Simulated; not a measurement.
# λ, α²F and ρ(T) of LuAl2 (Fd-3m), part 2 of 3

Aim: how strongly do electrons couple to phonons in LuAl2 (Fd-3m), and what resistivity does that give?

DFT PBEsol, scalar-relativistic, plane waves, PAW.

So far. Step 2 (Relaxation): The largest force is now zero by symmetry and the largest stress component 0.022 GPa, small enough for phonons. The relaxed cell has a = 7.673 Å (conventional setting).

## Step 3: Electron–phonon run: q 2×2×2, k 6×6×6, scattering 12×12×12

Phonons, couplings and the Boltzmann equation in one run.

The input, input.yaml:

```yaml
crystal:
  lattice:
    - [0.0, 3.8366761489, 3.8366761489]
    - [3.8366761489, 0.0, 3.8366761489]
    - [3.8366761489, 3.8366761489, 0.0]
  atoms:
    - { symbol: Lu, position: [0.5, 0.5, 0.5] }
    - { symbol: Lu, position: [0.75, 0.75, 0.75] }
    - { symbol: Al, position: [0.125, 0.125, 0.125] }
    - { symbol: Al, position: [0.625, 0.125, 0.125] }
    - { symbol: Al, position: [0.125, 0.625, 0.125] }
    - { symbol: Al, position: [0.125, 0.125, 0.625] }
kpoints:
  mp_grid: { grid: [6, 6, 6] }
hamiltonian:
  xc: pbesol
scf:
  occupations: { method: methfessel_paxton, width: 0.2 }
output:
  eigenvalues: true
phonons:
  method: dfpt
  qmesh: [2, 2, 2]
  temperatures: { t_max: 1000, t_step: 50 }
  qpath:
    path:
      - [[0.0, 0.0, 0.0], [0.5, 0.0, 0.5], [0.625, 0.25, 0.625]]
      - [[0.375, 0.375, 0.75], [0.0, 0.0, 0.0], [0.5, 0.5, 0.5], [0.5, 0.25, 0.75], [0.5, 0.0, 0.5]]
    npoints: 6
  electrical_resistivity:
    mesh: [12, 12, 12]
    temperatures: [20.0, 50.0, 80.0, 100.0, 150.0, 200.0, 273.0, 300.0, 400.0, 500.0, 600.0, 800.0]
  superconductivity: { mesh: [12, 12, 12] }
```

Run with:

```bash
> dft run input.yaml --threads 16 --pin off --max-ram 61440MiB --backend cuda --events-out ev --progress --plain --runs-dir out
```

Numbers of over 12 decimals in the logs are rounded to 6 here.

Log:

```text
Warning: phonons: the dynamical matrix that this run interpolates holds no multipole term above the dipole-dipole one, and a site of this crystal is no centre of inversion, so its interpolated transverse optical and acoustic branches and sound speeds can stay off near Gamma, and the density of states and the thermodynamics with them. What a run solves at a wave vector of phonons.qpoints, Gamma apart, where the deck admits one, is free of this, and under fd what a larger phonons.supercell samples
[...]
Crystal: 6 atoms, lattice volume = 112.952 Å³
Basis set: ecut = 420 eV, 2229 PW (Γ), exchange–correlation on 80×80×80 points (8 copies of the dense FFT grid, shifted against one another)
Bands: 38, of which v1, the nominal top of the filled ones, is band 31 counted from 1 (30 counted from 0)
Symmetry: 48 space group operations
k-points: 16 of 216
[...]
SCF iter   1: F=—  HF=-31324.142731 eV  |F-HF|=—  |Δ(HF+E_count)|=         —  Δρ=1.61e-3  dr2=2.21e-3  ethr=1.77e-3  ⟨swp⟩=9.0  Hψ=3251  notcnv=0
[...]
SCF iter   2: F=—  HF=-31324.140844 eV  |F-HF|=—  |Δ(HF+E_count)|=   1.89e-3  S|Δr|=    0.00e0  Δρ=1.02e-3  dr2=9.20e-4  ethr=3.57e-6  ⟨swp⟩=3.2  Hψ=1642  notcnv=0  defer=1
[...]
SCF iter  10: F=-31324.140532 eV  HF=-31324.140532 eV  |F-HF|=3.64e-12  |Δ(HF+E_count)|=  4.00e-11  S|Δr|=    0.00e0  Δρ=2.53e-8  dr2=5.14e-13  ethr=1.00e-12  ⟨swp⟩=13.0  Hψ=4808  notcnv=0
SCF 1 converged in 10 iterations: F = -31324.140532 eV  dr2 = 5.14e-13
[...]
SCF iter   1: F=—  HF=-31324.140671 eV  |F-HF|=—  |Δ(HF+E_count)|=         —  Δρ=7.28e-7  dr2=1.16e-10  ethr=2.60e-8  ⟨swp⟩=5.6  Hψ=6082  notcnv=0
eigensolver tolerance schedule: the retry pair's looser diagonalisation over-reported the residual by 138178.53 of it (diagonalisation noise at an unbounded share of the residual, at the tolerance the schedule requests for it); recorded, not acted on — ethr = c·dr2/N_el stays at c = 1.0e-1
[...]
SCF iter   2: F=—  HF=-31324.140532 eV  |F-HF|=—  |Δ(HF+E_count)|=   1.39e-4  S|Δr|=    0.00e0  Δρ=3.70e-7  dr2=2.79e-11  ethr=1.00e-12  ⟨swp⟩=5.2  Hψ=2460  notcnv=0
[...]
SCF 2 converged in 4 iterations: F = -31324.140532 eV  dr2 = 6.97e-12
[...]
SCF 3 converged in 10 iterations: F = -31324.140532 eV  dr2 = 5.15e-13
[...]
SCF converged after 10 iterations
[...]
800.00      6.1812e1              no      6.1812e1      6.1812e1      6.1812e1        6.7163e1          6.1019e1
  mean free path at 20 K (of a tensor a third of its trace): 5880 nm by what each carries, 4394 by the Fermi surface alone
[...]
Hall coefficient in a weak field at 80 K (a third of the trace): 2.978e-10 m³/C (as a tensor it moves by 42.1 % between the two finest meshes); by each state's relaxation time: 2.954e-10 m³/C; by a constant relaxation time: 3.429e-10 m³/C
[...]
the resistivity times a path that all electrons share, by the Fermi surface of the deck's mesh alone (a third of the trace): 1.385e-15 Ω·m²
  not converged in the mesh (λ; λ_tr; the resistivity at 20 K by 5.83 %; the resistivity at 50 K by 4.53 %; the resistivity at 80 K by 4.08 %; the resistivity at 100 K by 3.92 %; the resistivity at 150 K by 3.33 %; the resistivity at 200 K by 2.41 %; the resistivity at 500 K by 2.30 %; the resistivity at 600 K by 2.84 %; the resistivity at 800 K by 2.64 %): between neighbouring meshes, the two finest first, λ moves b [...]
  vibrations of 8 cells: unjudged by the run; compare a larger repeat
  the changes of the potential over all sites missed a rigid shift's by 0.00 % (the site terms' by 0.01 %)
  at the force constants' own smearing the fine mesh and the k-points of their solves give squared frequencies that differ by 7.1 % of the larger at the most, at (0, 0, -0.5)
--- Superconductivity: potentials and phonons of a 2×2×2 supercell ---
           mesh         λ    ħω_log (meV)  μ* declared at (meV)
       12×12×12    0.3865          18.585               23.612
          6×6×6    0.3687          18.316               23.291
          3×3×3    0.5904          19.319               24.130
  λ by the species' shares of the modes' patterns: Lu 0.1809, Al 0.2056
  with the Fermi level up to 53.4 meV (the hardest mode) off, states and modes as they are: density of states 1.5834 to 2.2888 /eV of one spin and cell, λ 0.3258 to 0.4542
  transition temperature on the deck's mesh (K), isotropic and anisotropic, restricted to the Fermi surface (FSR) and over the full bandwidth (FBW), and the last with the density of states resolved in a narrower window:
        μ*   McMillan   Allen–Dynes      iso. FSR      iso. FBW    aniso. FSR    aniso. FBW  narrow window
      0.08      1.190         1.210         1.067         1.064         1.101         1.093          1.094
      0.10      0.741         0.752         0.644         0.644         0.671         0.668          0.669
      0.12      0.418         0.424         0.355         0.357         0.375         0.376          0.376
      0.13      0.299         0.303         0.252         0.255         0.269         0.271          0.272
      0.14      0.206         0.209         0.174         0.177         0.187         0.190          0.190
      0.16      0.085         0.086    none_found    none_found    none_found    none_found     none_found
      0.20      0.005         0.006    none_found    none_found    none_found    none_found     none_found
  none_found: no transition down to 0.1 K
  isotope coefficients −∂ln Tc/∂ln M under μ* = 0.13, the force constants as they are, of the isotropic transitions restricted to the Fermi surface and over the full bandwidth: Lu 0.278 and 0.276, Al -0.079 and -0.082
  gaps at the Fermi level over the full bandwidth under μ* = 0.1, 0.167 K: 0.081 to 0.140 meV
[...]
not converged in the mesh (λ, the transition temperature): between neighbouring meshes, the two finest first, λ moves by 4.61 % and 60.12 % and the anisotropic transition temperature over the full bandwidth at μ* = 0.13 by 33.79 % and 1629.80 %; converged means that the two finest part by at most 2.00 % and 5.00 %
  vibrations of 8 cells: unjudged by the run; compare a larger repeat
[...]
```

It took 31 s on 1 × NVIDIA GB200 with 16 threads of Arm Neoverse V2, shared host; peak memory 4.1 GiB.

Numbers from this step:

```yaml
zero_point_energy: 0.2243 eV/cell
share_of_imaginary_modes_in_the_plain_interpolation_between_solved_wavevectors: 0
highest_frequency_solved_or_plainly_interpolated: 429.9 cm⁻¹
mean_sound_speed: 3.449 km/s
debye_temperature_elastic: 386 K
debye_temperature_second_moment: 413 K
resistivity_at_300_k: 24.41 μΩ cm
coupling_constant_lambda: 0.3865
density_of_states_at_the_fermi_level: 1.912 states/eV a spin and cell
log_mean_phonon_energy_omega_log: 18.58 meV
transport_coupling_constant_lambda_tr: 0.4007, 0.4007, 0.4007 (xx, yy, zz)
drude_plasma_energy: 4.24, 4.24, 4.24 eV (xx, yy, zz)
resistivity_times_mean_free_path: 13.85, 13.85, 13.85 × 10⁻¹⁶ Ω m² (xx, yy, zz)
second_moment_phonon_energy_omega: 23.61 meV
```

The Eliashberg function α²F has structure finer than the step of the table below, so its rows give means over 2.5 meV, whole bins alone (the curve runs from 0.209 to 53.2 meV). Peaks (meV: height): α²F 11.48: 0.194, 13.15: 0.493, 20.66: 0.264, 29.01: 0.288, 29.84: 0.440, 30.68: 0.566, 37.78: 0.194; α²F tr 10.23: 0.212, 11.48: 0.209, 13.15: 0.504, 20.66: 0.264, 29.01: 0.299, 29.84: 0.422, 30.68: 0.490.

Eliashberg function α²F against phonon energy; means over each step:

| phonon energy (meV) | α²F | α²F tr |
| --- | --- | --- |
| 2.5 | 4.9e-4 | 1.9e-4 |
| 5.0 | 0.00358 | 0.00235 |
| 7.5 | 0.0174 | 0.0146 |
| 10.0 | 0.103 | 0.122 |
| 12.5 | 0.273 | 0.287 |
| 15.0 | 0.0273 | 0.0242 |
| 17.5 | 0 | 0 |
| 20.0 | 0.0742 | 0.0732 |
| 22.5 | 0.115 | 0.118 |
| 25.0 | 0.116 | 0.129 |
| 27.5 | 0.141 | 0.158 |
| 30.0 | 0.357 | 0.330 |
| 32.5 | 0.0632 | 0.0499 |
| 35.0 | 0.0117 | 0.0133 |
| 37.5 | 0.136 | 0.145 |
| 40.0 | 0.0361 | 0.0355 |
| 42.5 | 0.0406 | 0.0461 |
| 45.0 | 0.0220 | 0.0248 |
| 47.5 | 0.0397 | 0.0509 |
| 50.0 | 0.0454 | 0.0557 |

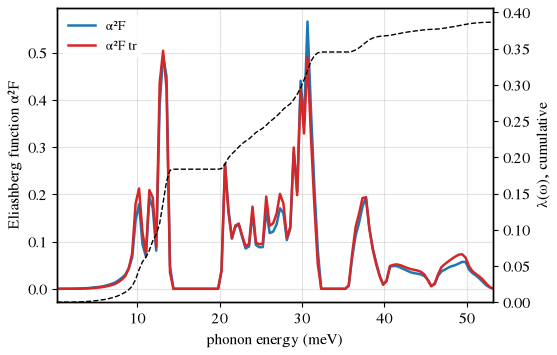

Eliashberg function α²F, plotted against phonon energy. The dashed line is the running λ.

By its own test the run is not converged in the mesh. λ = 0.387 and 24.4 μΩ cm at 300 K.

(Continued in part 3 of 3.)

[Logs are printed without paths, hosts, clocks, repeated set-up lines and the standing remarks that a program may print on its own settings, such as how far it seeks lower states.]

[Hosts, paths, dates, database ids (printed as entryN), source tags and the programs' standing remarks are cut or masked in the printed files.]
